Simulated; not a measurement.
**Single-point calculation, with input and output: CH₉FSi₂**

CH₉FSi₂, computed with RKS PBE0-D4/def2-TZVPP.

The geometry is a transition state. The reaction was set up to form Si1–C7 and F2–H6 and to break Si1–F2 and H6–C7 (atoms counted from 1 in the order of the input); sticks are drawn by distance alone. The geometry comes from this level: PBE0-D4/def2-TZVP.

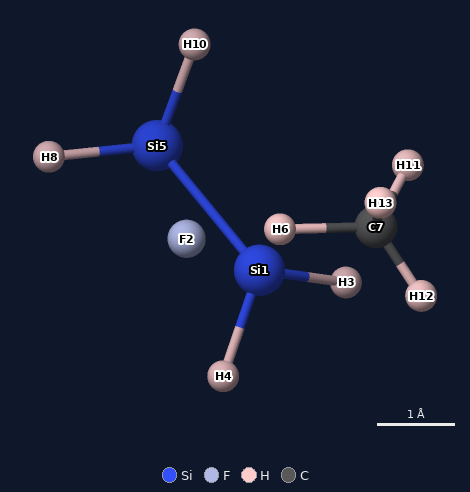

Fig. 1: The structure as given in the input (ball-and-stick view, seen at a tilt; atoms are numbered from 1 in the order of the input). Bond lengths as drawn: C–H 1.09 to 1.30 Å, H–Si 1.48 to 1.50 Å and Si–Si 2.34 Å.

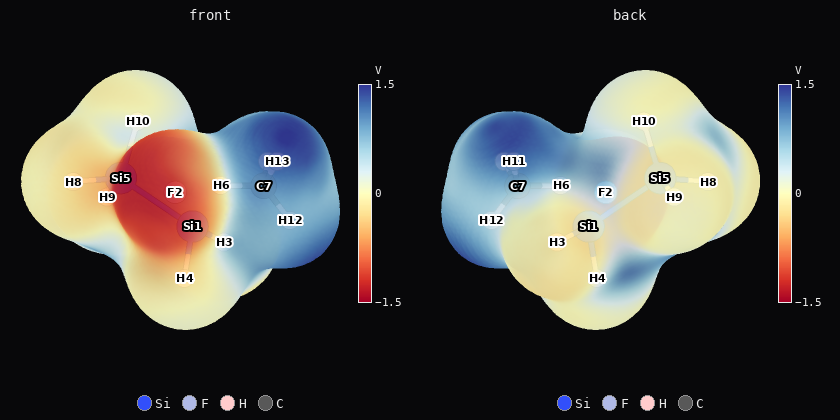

Fig. 2: The electrostatic potential painted on the density surface at 0.002 e/bohr³, seen at a tilt and from behind; red is negative and blue positive. A positive charge is drawn to the negative regions and a negative charge to the positive ones.

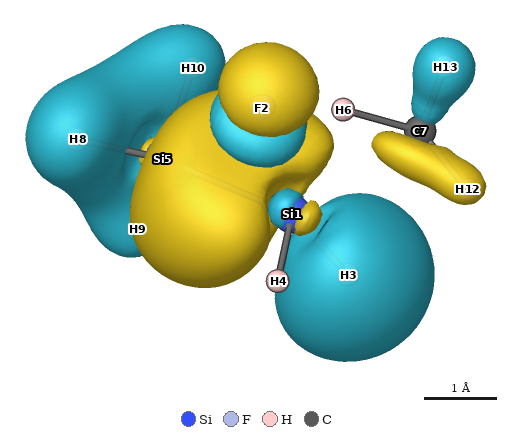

Fig. 3: One frontier orbital at ±0.08 Å⁻³ᐟ² (yellow and cyan are the two phases), seen at a tilt. The HOMO, at −7.81 eV. Its weight (Hirshfeld) is mainly on Si1 (30 %), Si5 (30 %), H3 (20 %) and F2 (10 %).

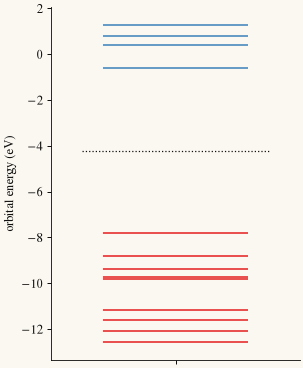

Fig. 4: Orbital energies near the frontier; the dotted line parts filled from empty levels, and levels within 0.02 eV of each other stand side by side. Highest filled −7.81 eV, lowest empty −0.63 eV, 7.18 eV apart.

The input and output of the run follow.

Input
```yaml
crystal:
  periodic: [false, false, false]
  atoms:
    - {symbol: Si, position_ang: [-0.469635, -0.338349, 0.552041]}
    - {symbol: F, position_ang: [1.349970, 0.247368, 1.115113]}
    - {symbol: H, position_ang: [-1.542561, -1.062503, -0.215429]}
    - {symbol: H, position_ang: [-0.636228, -0.888335, 1.915942]}
    - {symbol: Si, position_ang: [-0.887060, 1.914369, 0.096311]}
    - {symbol: H, position_ang: [1.282907, -0.590661, 0.212417]}
    - {symbol: C, position_ang: [0.873047, -1.436250, -0.690351]}
    - {symbol: H, position_ang: [-0.429484, 2.794753, 1.200814]}
    - {symbol: H, position_ang: [-2.337044, 2.142096, -0.152139]}
    - {symbol: H, position_ang: [-0.145036, 2.274557, -1.144805]}
    - {symbol: H, position_ang: [0.472849, -1.107156, -1.646719]}
    - {symbol: H, position_ang: [0.505300, -2.426112, -0.426655]}
    - {symbol: H, position_ang: [1.962873, -1.523877, -0.816542]}
basis:
  gaussian: {orbitals: def2-TZVPP}
hamiltonian: {xc: pbe0, dispersion: d4}
output: {orbitals: {seedname: orbitals}}
```

Launched with:
```bash
dft run in.yaml --threads 8 --pin off --events-out ev --progress --plain --max-ram 19148MiB
```

What the program printed
```
Functional definition: PBE0
  name "PBE0"
  cite "Adamo & Barone, J. Chem. Phys. 110, 6158 (1999) doi:10.1063/1.478522"
  cite "Perdew, Burke & Ernzerhof, Phys. Rev. Lett. 77, 3865 (1996) doi:10.1103/PhysRevLett.77.3865"
  parent pbe
  parameter a = 0.25
  parameter kappa = 0.804
  parameter beta = 0.06672455060314922
  exchange = (1 - a)*pbe_x(kappa = kappa, mu = beta*pi^2/3) + a*exact_x
  correlation = pbe_c(beta = beta)
1449 factors; their error is unknown
mean field evaluation 1: about -19640.9499 eV, gradient 4.9e1 eV
mean field evaluation 2: about -19639.2584 eV, gradient 5.7e1 eV
mean field evaluation 4: about -19645.7729 eV, gradient 3.7e0 eV
mean field evaluation 8: about -19645.8358 eV, gradient 4.2e-2 eV
mean field -19645.83576480 eV, -721.9711479308 hartree, gradient 2.0e-5 eV, S^2 0.000000; 0 other end points of the search recorded, 0 dependent functions left out
reference -19645.83580056 eV, -721.9711492448 hartree; 26, 26 occupied and 246, 246 virtual orbitals, 1449 factors
Total energy: -19646.05300786 eV, -721.9791314658 hartree
```

Results in brief

| quantity | value |
| --- | --- |
| outcome | converged |
| total energy | −19646.0530 eV |
| mean-field energy | −19645.8358 eV |
| dispersion energy | −0.2172 eV |
| SCF solution under orbital rotations | stable |
| HOMO | −7.81 eV |
| LUMO | −0.63 eV |
| hardware | 8 threads of Intel Xeon, 31 GiB of memory available, shared host |
| wall time | 1.4 s (CPU time 8.7 s) |
| peak memory | 0.72 GiB |
